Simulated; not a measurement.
# CuI (Marshite, F-43m): phonons up a ladder of methods, part 2 of 3

Wanted: the same phonon run on CuI (Marshite, F-43m) at several levels of theory.

DFT LDA, scalar-relativistic, plane waves, PAW; PAW set soft_1 (the session's first sound run).

So far. Step 4 (Tight relaxation, k-mesh 8×8×8): The forces vanish by symmetry and the pressure is -0.006 GPa, within the tolerances set. The cell now holds 25.17 Å³/atom.

The database entry behind the starting cell differs from later determinations by our own check (about 0.15 % long (mineral sample)), so it need not match the best structure at ambient conditions.

## (5) A first phonon run

The phonons are first tried on the mesh that the gap suggested.

input.yaml

```yaml
crystal:
  lattice:
    - [0.0, 2.9306765916, 2.9306765916]
    - [2.9306765916, 0.0, 2.9306765916]
    - [2.9306765916, 2.9306765916, 0.0]
  atoms:
    - { symbol: Cu, position: [0.25, 0.25, 0.25] }
    - { symbol: I, position: [0.0, 0.0, 0.0] }
kpoints:
  mp_grid: { grid: [8, 8, 8] }
hamiltonian:
  xc: lda
  pseudopotentials: { kind: paw, paw: { folder: soft_1 }, xc_functional: pbe }
scf:
  occupations: { method: fixed }
output:
  eigenvalues: true
phonons:
  method: dfpt
  dielectric: true
  rigid_motions: translations
  raman: true
```

Run with:

```sh
> dft run input.yaml --threads 8 --pin off --max-ram 16384MiB --backend cpu --events-out ev --progress --plain --runs-dir out
```

Numbers of over 12 decimals in the logs are rounded to 6 here.

What it wrote:

```text
[...]
Crystal: 2 atoms, lattice volume = 50.342 Å³
Basis set: ecut = 420 eV, 941 PW (Γ), exchange–correlation on 60×60×60 points (8 copies of the dense FFT grid, shifted against one another)
Bands: 22, of which v1, the nominal top of the filled ones, is band 18 counted from 1 (17 counted from 0)
Symmetry: 24 space group operations
k-points: 95 of 512 (irreducible under 4 space group operations, time reversal used)
[...]
ω (cm⁻¹)  modes    IR ((D/Å)²/amu)  static Raman (Å⁴/amu)  depolarisation
        155.26      2             1.0050                35.9737           0.750
        165.01      1             0.5025                20.7276           0.750
  optical modes at Γ + LO–TO along q̂ = [0.0000, 0.0000, 1.0000]:
      ω (cm⁻¹)  modes    IR ((D/Å)²/amu)  static Raman (Å⁴/amu)  depolarisation
        155.26      2             1.0050                35.9737           0.750
        165.01      1             0.5025                20.7276           0.750
[key lines of the parts left out:]
SCF converged after 11 iterations
Free energy (F): -13911.885425 eV
Fermi energy:    9.308436 eV
```

Wall time 49 s (8 threads of AMD EPYC 7B13 (Zen 3), shared host); peak memory 1.3 GiB.

Numbers from this step:

```
sum-rule residual before enforcement                    : 4.89e-5 eV/Å²
miss of the charge sum rule                             : 7.31e-4 e
estimated error of the dielectric tensor                : 0.02394
estimated error of the Born charges                     : 0.01989 e
point group                                             : -43m
highest optical mode at the zone centre (no LO-TO term) : 155.3 cm⁻¹
lowest optical zone-centre mode                         : 155.3 cm⁻¹
mean high-frequency dielectric constant                 : 6.819
largest Born charge (third of the trace)                : 0.9603 e
mean static dielectric constant                         : 7.702
top of the zone-centre spectrum with the field          : 165.0 cm⁻¹
```

The highest optical mode at Γ without the field comes at 155.3 cm⁻¹, but the log warns of the mesh: “the force constants stand on the 8×8×8 k-mesh, whose period is 12.36 times the interband length at k = (0.0000, 0.0000, 0.0000), direct gap 1.225 eV, under 14: take them and everything formed from them as unconverged”.

## (6) Tight relaxation, k-mesh 12×12×12

The k mesh is raised to 12×12×12 since a zone-centre run on the first mesh warned that it was too coarse for the force constants, and the cell is relaxed again on it.

input.yaml, the sections that differ from step 5:

```yaml
kpoints:
  mp_grid: { grid: [12, 12, 12] }
output:
  forces: true
  stress: true
  eigenvalues: true
relax:
  adjacent_minimum: "off"
  f_tol: 0.001
  max_steps: 60
  cell: { stress_tol: 0.01 }
# crystal, hamiltonian, scf: as in step 5
# phonons: removed
```

What it wrote:

```text
[...]
Crystal: 2 atoms, lattice volume = 50.342 Å³
Basis set: ecut = 420 eV, 941 PW (Γ)
Bands: 22, of which v1, the nominal top of the filled ones, is band 18 counted from 1 (17 counted from 0)
Symmetry: 24 space group operations
[...]
k-points: 72 of 1728 (time reversal used)
[...]
k-point 71: bands = [... 14 lower, 6.8701, 7.0396, 7.2515, 7.6629, 13.8907, 14.1472, 15.3614, 15.5670]
--- Relaxed structure (1 steps of the walk, 1 accepted, 1 SCFs on fresh bases) ---
[...]
cell:  # Å, volume = 50.3424 Å³
    - [0.0, 2.9306765916, 2.9306765916]
    - [2.9306765916, 0.0, 2.9306765916]
    - [2.9306765916, 2.9306765916, 0.0]
  atoms:
    - { symbol: Cu, position: [0.25, 0.25, 0.25] }
    - { symbol: I, position: [0.0, 0.0, 0.0] }
[key lines of the parts left out:]
SCF converged after 7 iterations
Free energy (F): -13911.885871 eV
Fermi energy:    9.308010 eV
P = ⅓ Tr σ = -0.0096 GPa (-0.096 kbar)
```

Run time: 2.2 s. Hardware: 8 threads; peak memory 0.55 GiB.

Little changed from the start: no atom moved by 0.005 Å and no cell edge by 0.1 %.

Numbers from this step:

```
pressure : -0.009626 GPa
```

The forces vanish by symmetry and the pressure is -0.010 GPa, within the tolerances set. The cell now holds 25.17 Å³/atom.

## (7) Phonons at this level, level LDA, PAW; PAW set soft 1

Phonons at the base level, against which the other rungs are read.

Edit input.yaml of step 6 so:

```diff
@@ -16,9 +16,7 @@
 output:
-  forces: true
-  stress: true
   eigenvalues: true
-relax:
-  adjacent_minimum: "off"
-  f_tol: 0.001
-  max_steps: 60
-  cell: { stress_tol: 0.01 }
+phonons:
+  method: dfpt
+  dielectric: true
+  rigid_motions: translations
+  raman: true
```

What it wrote:

```text
[...]
Crystal: 2 atoms, lattice volume = 50.342 Å³
Basis set: ecut = 420 eV, 941 PW (Γ), exchange–correlation on 60×60×60 points (8 copies of the dense FFT grid, shifted against one another)
Bands: 22, of which v1, the nominal top of the filled ones, is band 18 counted from 1 (17 counted from 0)
Symmetry: 24 space group operations
k-points: 280 of 1728 (irreducible under 4 space group operations, time reversal used)
[...]
SCF iter   1: F=—  HF=-13912.748431 eV  |F-HF|=—  |Δ(HF+E_count)|=         —  Δρ=7.72e-2  dr2=3.23e0  ethr=3.10e-3  ⟨swp⟩=4.9  Hψ=23697  notcnv=0  defer=537
[...]
SCF iter  11: F=-13911.885871 eV  HF=-13911.885871 eV  |F-HF|=0.00e0  |Δ(HF+E_count)|=  3.46e-11  Δρ=4.78e-8  dr2=1.22e-12  ethr=1.00e-12  ⟨swp⟩=11.3  Hψ=41108  notcnv=0
SCF 1 converged in 11 iterations: F = -13911.885871 eV  dr2 = 1.22e-12
[...]
NSCF: frozen V_eff on 1 k-points
[...]
Bands: 19, of which v1, the nominal top of the filled ones, is band 18 counted from 1 (17 counted from 0)
k-points: 182
[...]
Eigensolver: Dense (182 Hₖ)
SCF iter   1: F=—  HF=-13911.881074 eV  |F-HF|=—  |Δ(HF+E_count)|=         —  Δρ=1.64e-4  dr2=3.84e-6  ethr=1.00e-1
[...]
SCF iter   6: F=-13911.881074 eV  HF=-13911.881074 eV  |F-HF|=3.64e-12  |Δ(HF+E_count)|=  6.00e-11  Δρ=2.05e-7  dr2=1.17e-11  ethr=4.59e-12
SCF 1 converged in 6 iterations: F = -13911.881074 eV  dr2 = 1.17e-11
[...]
SCF converged after 11 iterations
Free energy (F): -13911.885871 eV
[...]
Internal energy: -13911.885871 eV  (E = F + TS)
E sigma→0 (E₀):  -13911.885871 eV
Fermi energy:    9.308010 eV
[...]
--- Band table (eV; the first three rows and the last of 280) ---
  k-point 0: bands = [... 14 lower, 6.9415, 9.3080, 9.3080, 9.3080, 10.5333, 14.0728, 14.0728, 14.0728]
  k-point 1: bands = [... 14 lower, 6.9375, 8.8581, 9.2376, 9.2376, 10.9819, 14.0037, 14.1938, 14.1938]
  k-point 2: bands = [... 14 lower, 6.9298, 8.2021, 9.0580, 9.0580, 11.4988, 14.1721, 14.4716, 14.4716]
  k-point 279: bands = [... 14 lower, 6.8701, 7.0396, 7.2515, 7.6629, 13.8907, 14.1472, 15.3614, 15.5670]
[...]
ASR residual: 5.730e-5 → 0.000e0 eV/Å²; symmetrization residual: 1.169e-5 eV/Å²
  ASR residual per site (eV/Å²): 2.82e-5 5.73e-5
  Γ frequencies (cm⁻¹): 0.00 0.00 0.00 155.30 155.30 155.30
  ε∞ (high-frequency dielectric tensor):
        6.818457    -0.000000     0.000000
       -0.000000     6.818457     0.000000
        0.000000     0.000000     6.818457
  ε⁰ (static dielectric tensor: ions relaxed, cell fixed):
        7.701319    -0.000000    -0.000000
       -0.000000     7.701319     0.000000
       -0.000000     0.000000     7.701319
  ε⁰ − ε∞ (ionic part):
        0.882861     0.000000    -0.000000
        0.000000     0.882861     0.000000
       -0.000000     0.000000     0.882861
[...]
Born effective charges Z* (e; rows j = field, columns β = displacement):
    site 0:
         0.96041   -0.00000   -0.00000
         0.00000    0.96041    0.00000
        -0.00000    0.00000    0.96041
    site 1:
        -0.96041    0.00000    0.00000
        -0.00000   -0.96041   -0.00000
         0.00000   -0.00000   -0.96041
  Z* charge neutrality: 8.710e-4 e pre-enforcement
[...]
optical modes at Γ without the LO–TO term, one row a degenerate level:
      ω (cm⁻¹)  modes    IR ((D/Å)²/amu)  static Raman (Å⁴/amu)  depolarisation
        155.30      3             1.5077                53.9606           0.750
  optical modes at Γ + LO–TO along q̂ = [1.0000, 0.0000, 0.0000]:
      ω (cm⁻¹)  modes    IR ((D/Å)²/amu)  static Raman (Å⁴/amu)  depolarisation
        155.30      2             1.0051                35.9737           0.750
        165.05      1             0.5026                20.7278           0.750
  optical modes at Γ + LO–TO along q̂ = [0.0000, 1.0000, 0.0000]:
      ω (cm⁻¹)  modes    IR ((D/Å)²/amu)  static Raman (Å⁴/amu)  depolarisation
        155.30      2             1.0051                35.9737           0.750
        165.05      1             0.5026                20.7278           0.750
  optical modes at Γ + LO–TO along q̂ = [0.0000, 0.0000, 1.0000]:
      ω (cm⁻¹)  modes    IR ((D/Å)²/amu)  static Raman (Å⁴/amu)  depolarisation
        155.30      2             1.0051                35.9737           0.750
        165.05      1             0.5026                20.7278           0.750
```

It took 2.2 min on 8 threads; peak memory 2.1 GiB; 16 min of CPU time.

Numbers from this step:

| Property | Result |
| --- | --- |
| sum-rule residual before enforcement | 5.73e-5 eV/Å² |
| miss of the charge sum rule | 8.71e-4 e |
| estimated error of the dielectric tensor | 0.01814 |
| estimated error of the Born charges | 0.02003 e |
| largest Born charge (third of the trace) | 0.9604 e |
| mean static dielectric constant | 7.701 |
| top of the zone-centre spectrum with the field | 165.1 cm⁻¹ |

Without the LO-TO term. Patterns of degenerate modes are one choice out of their space. Modes at Γ, with each element's share of the kinetic energy:

```tsv
mode	frequency (cm⁻¹)	symmetry	Cu %	I %
1	0.0	acoustic	33	67
2	0.0	acoustic	33	67
3	0.0	acoustic	33	67
4	155.3	T2	67	33
5	155.3	T2	67	33
6	155.3	T2	67	33
```

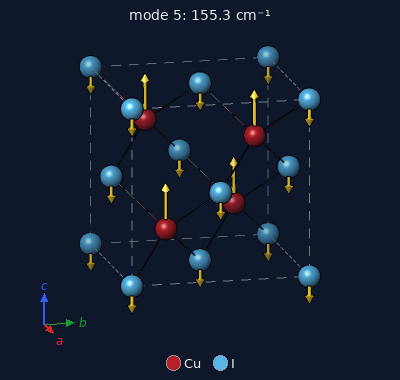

Displacement patterns of mode 5 at Γ; arrows are exaggerated. Bonds to atoms that aren't drawn are left out. Some periodic images of atoms are drawn too.

Optical modes at the zone centre, without and with the macroscopic field of the longitudinal modes; each column is sorted by frequency, so a row need not hold one and the same mode. Modes with and without the field, by row:

```tsv
rank among optical modes	no field (cm⁻¹)	q along (1, 0, 0) (cm⁻¹)
1	155.3	155.3
2	155.3	155.3
3	155.3	165.1
```

High-frequency dielectric tensor:

```
6.82 0.00 0.00
0.00 6.82 0.00
0.00 0.00 6.82
```

Born charge (rows field, columns displacement) (e), principal values of the symmetric part by kind of site:

```tsv
atom	atoms with these values	low	middle	high	mean
Cu1	1	0.9604	0.9604	0.9604	0.9604
I2	1	-0.9604	-0.9604	-0.9604	-0.9604
```

In full for Cu1:

```
0.9604 0.0000 0.0000
0.0000 0.9604 0.0000
0.0000 0.0000 0.9604
```

Transverse modes. Infrared lines, with heights relative to the strongest:

```tsv
position (cm⁻¹)	label	relative intensity
155	T2	100
```

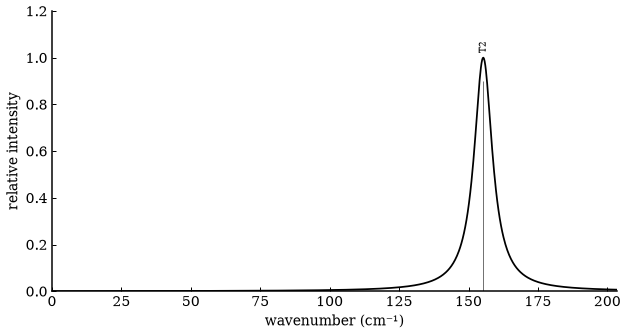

The infrared spectrum, broadened with Lorentzians of width 8 cm⁻¹; bars mark the lines.

Activity x (w_L - w)^4 (n + 1)/w, 532 nm, 300 K; the tensors are static ones, while 532 nm light lies above the computed direct gap, where resonance would change the heights; modes without the macroscopic field alone. Lines of the Raman spectrum (strongest = 100):

```tsv
position (cm⁻¹)	label	relative intensity
155	T2	100
```

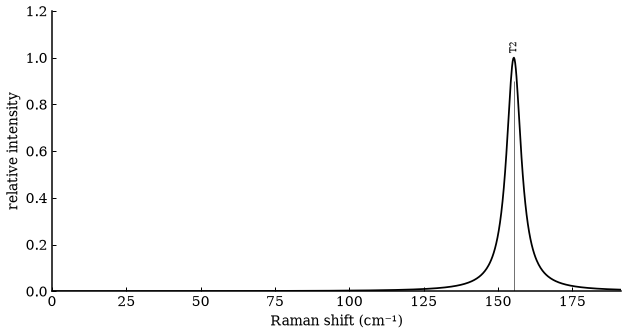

The Raman spectrum, broadened with Lorentzians of width 6 cm⁻¹; bars mark the lines.

The highest optical mode at Γ without the field is now 155.3 cm⁻¹, +0.0 cm⁻¹ against the first mesh.

## (8) Relaxation at the next level, level PBE, PAW; PAW set soft 1

PBE is the common GGA; it tends to give cells a little large. The cell is relaxed at this level first, starting from the base cell; the level goes from LDA, PAW; PAW set soft_1 to PBE, PAW; PAW set soft_1.

This step: DFT PBE, scalar-relativistic, plane waves, PAW; PAW set soft_1.

input.yaml, the sections that differ from step 7:

```yaml
hamiltonian:
  xc: pbe
  pseudopotentials: { kind: paw, paw: { folder: soft_1 } }
output:
  forces: true
  stress: true
  eigenvalues: true
relax:
  adjacent_minimum: "off"
  f_tol: 0.001
  max_steps: 60
  cell: { stress_tol: 0.01 }
# crystal, kpoints, scf: as in step 7
# phonons: removed
```

What it wrote:

```text
[...]
Crystal: 2 atoms, lattice volume = 50.342 Å³
Basis set: ecut = 420 eV, 941 PW (Γ), exchange–correlation on 60×60×60 points (8 copies of the dense FFT grid, shifted against one another)
Bands: 22, of which v1, the nominal top of the filled ones, is band 18 counted from 1 (17 counted from 0)
Symmetry: 24 space group operations
[...]
k-points: 72 of 1728 (time reversal used)
[...]
k-point 71: bands = [... 14 lower, 6.1683, 6.2969, 6.4624, 6.8001, 12.4906, 12.6864, 14.0376, 14.4221]
--- Relaxed structure (5 steps of the walk, 5 accepted, 2 SCFs on fresh bases) ---
[...]
cell:  # Å, volume = 56.1232 Å³
    - [0, 3.038814, 3.038814]
    - [3.038814, 0, 3.038814]
    - [3.038814, 3.038814, 0]
  atoms:
    - { symbol: Cu, position: [0.25, 0.25, 0.25] }
    - { symbol: I, position: [0, 0, 0] }
[key lines of the parts left out:]
SCF converged after 9 iterations
Free energy (F): -14138.480778 eV
Fermi energy:    8.033386 eV
P = ⅓ Tr σ = -0.0005 GPa (-0.005 kbar)
```

Run time: 6.9 s. Hardware: 8 threads; peak memory 0.59 GiB.

Step by step:

```tsv
step	energy less that of the first step (eV)	largest force component (eV/Å)	pressure (GPa)	volume (Å³)
1	0.0000	0.0000	5.65	50.34
2	-0.0879	0.0000	0.64	55.28
3	-0.0893	0.0000	0.13	55.98
4	-0.0893	0.0000	0.00	56.16
5*	-0.0911	0.0000	-0.03	56.16
6	-0.0911	0.0000	0.00	56.12
7*	-0.0911	0.0000	0.00	56.12
```

Relaxation steps marked * repeat the geometry before them on a plane-wave basis chosen anew for their cell, so energy and pressure can jump there.

The run keeps the 24 symmetry operations that it works with, so distortions that break them were not tested.

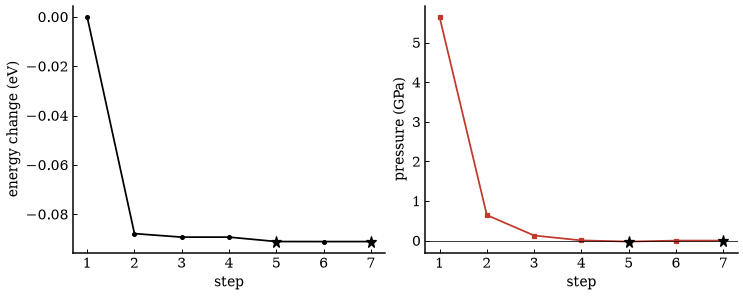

Energy and pressure along the relaxation. Stars mark steps on a basis chosen anew.

```tsv
conventional cell, symmetrised	before	after	change
a (Å)	5.861	6.078	+3.7 %
b (Å)	5.861	6.078	+3.7 %
c (Å)	5.861	6.078	+3.7 %
volume (Å³/atom)	25.17	28.06	+11.5 %
```

Final coordinates:

```
Cu I
1.0
     0.00000    3.03881    3.03881
     3.03881    0.00000    3.03881
     3.03881    3.03881    0.00000
Cu I
1 1
Direct
  0.25000 0.25000 0.25000
  0.00000 0.00000 0.00000
```

This step gave:

```
pressure           : -4.72e-4 GPa
gap on the k-mesh  : 1.100 eV
volume per atom    : 28.06 Å³
direct gap on mesh : 1.100 eV
```

The volume is 28.06 Å³/atom, +11.5 % against the base level.

The cell grew by 11.5 % in volume.

## (9) Phonons at this level, level PBE, PAW; PAW set soft 1

Phonons at this level's own cell.

input.yaml, the sections that differ from step 8:

```yaml
crystal:
  lattice:
    - [0.0, 3.0388137017, 3.0388137017]
    - [3.0388137017, 0.0, 3.0388137017]
    - [3.0388137017, 3.0388137017, 0.0]
  atoms:
    - { symbol: Cu, position: [0.25, 0.25, 0.25] }
    - { symbol: I, position: [0.0, 0.0, 0.0] }
output:
  eigenvalues: true
phonons:
  method: dfpt
  dielectric: true
  rigid_motions: translations
# kpoints, hamiltonian, scf: as in step 8
# relax: removed
```

What it wrote:

```text
[...]
Crystal: 2 atoms, lattice volume = 56.123 Å³
Basis set: ecut = 420 eV, 1067 PW (Γ), exchange–correlation on 60×60×60 points (8 copies of the dense FFT grid, shifted against one another)
Bands: 22, of which v1, the nominal top of the filled ones, is band 18 counted from 1 (17 counted from 0)
Symmetry: 24 space group operations
k-points: 280 of 1728 (irreducible under 4 space group operations, time reversal used)
[...]
optical modes at Γ + LO–TO along q̂ = [1.0000, 0.0000, 0.0000]:
      ω (cm⁻¹)  modes    IR ((D/Å)²/amu)
[...]
optical modes at Γ + LO–TO along q̂ = [0.0000, 1.0000, 0.0000]:
      ω (cm⁻¹)  modes    IR ((D/Å)²/amu)
        122.73      2             1.3447
        138.10      1             0.6724
  optical modes at Γ + LO–TO along q̂ = [0.0000, 0.0000, 1.0000]:
      ω (cm⁻¹)  modes    IR ((D/Å)²/amu)
        122.73      2             1.3447
        138.10      1             0.6724
[key lines of the parts left out:]
SCF converged after 12 iterations
Free energy (F): -14138.480778 eV
Fermi energy:    8.033388 eV
```

Wall time 36 s (8 threads); peak memory 1.6 GiB; 4.2 min of CPU time.

The highest optical mode at the zone centre (no LO-TO term) is 122.7 cm⁻¹, -32.6 cm⁻¹ against the base run, at a volume +11.5 % from the base.

## (10) Relaxation at the next level, level PBE+D3(BJ), PAW; PAW set soft 1, dispersion d3bj

PBE is the common GGA; it tends to give cells a little large. A dispersion correction is added, which pulls weakly bound parts together and so changes the cell and the soft modes. The cell is relaxed at this level first, starting from the base cell; the level goes from LDA, PAW; PAW set soft_1 to PBE+D3(BJ), PAW; PAW set soft_1. More than one thing changes, so a shift can't be laid on one alone.

This step: DFT PBE+D3(BJ), scalar-relativistic, plane waves, PAW; PAW set soft_1.

input.yaml

```yaml
crystal:
  lattice:
    - [0.0, 2.9306765916, 2.9306765916]
    - [2.9306765916, 0.0, 2.9306765916]
    - [2.9306765916, 2.9306765916, 0.0]
  atoms:
    - { symbol: Cu, position: [0.25, 0.25, 0.25] }
    - { symbol: I, position: [0.0, 0.0, 0.0] }
kpoints:
  mp_grid: { grid: [12, 12, 12] }
hamiltonian:
  xc: pbe
  dispersion: d3bj
  pseudopotentials: { kind: paw, paw: { folder: soft_1 } }
scf:
  occupations: { method: fixed }
output:
  forces: true
  stress: true
  eigenvalues: true
relax:
  adjacent_minimum: "off"
  f_tol: 0.001
  max_steps: 60
  cell: { stress_tol: 0.01 }
```

What it wrote:

```text
[...]
Crystal: 2 atoms, lattice volume = 50.342 Å³
Basis set: ecut = 420 eV, 941 PW (Γ), exchange–correlation on 60×60×60 points (8 copies of the dense FFT grid, shifted against one another)
Bands: 22, of which v1, the nominal top of the filled ones, is band 18 counted from 1 (17 counted from 0)
Symmetry: 24 space group operations
[...]
k-points: 72 of 1728 (time reversal used)
[...]
k-point 71: bands = [... 14 lower, 6.7185, 6.8754, 7.0633, 7.4295, 13.4790, 13.4923, 14.8966, 15.1947]
--- Relaxed structure (5 steps of the walk, 5 accepted, 2 SCFs on fresh bases) ---
[...]
cell:  # Å, volume = 53.1638 Å³
    - [0, 2.984433, 2.984433]
    - [2.984433, 0, 2.984433]
    - [2.984433, 2.984433, 0]
  atoms:
    - { symbol: Cu, position: [0.25, 0.25, 0.25] }
    - { symbol: I, position: [0, 0, 0] }
[key lines of the parts left out:]
SCF converged after 7 iterations
Free energy (F): -14139.181154 eV
Fermi energy:    8.833813 eV
P = ⅓ Tr σ = -0.0001 GPa (-0.001 kbar)
```

It took 6.5 s on 8 threads; peak memory 0.58 GiB.

[end of part 2 of 3]

[Logs are printed without paths, hosts, clocks, repeated set-up lines and the standing remarks that a program may print on its own settings, such as how far it seeks lower states.]

[Hosts, paths, dates, database ids (printed as entryN), source tags and the programs' standing remarks are cut or masked in the printed files.]
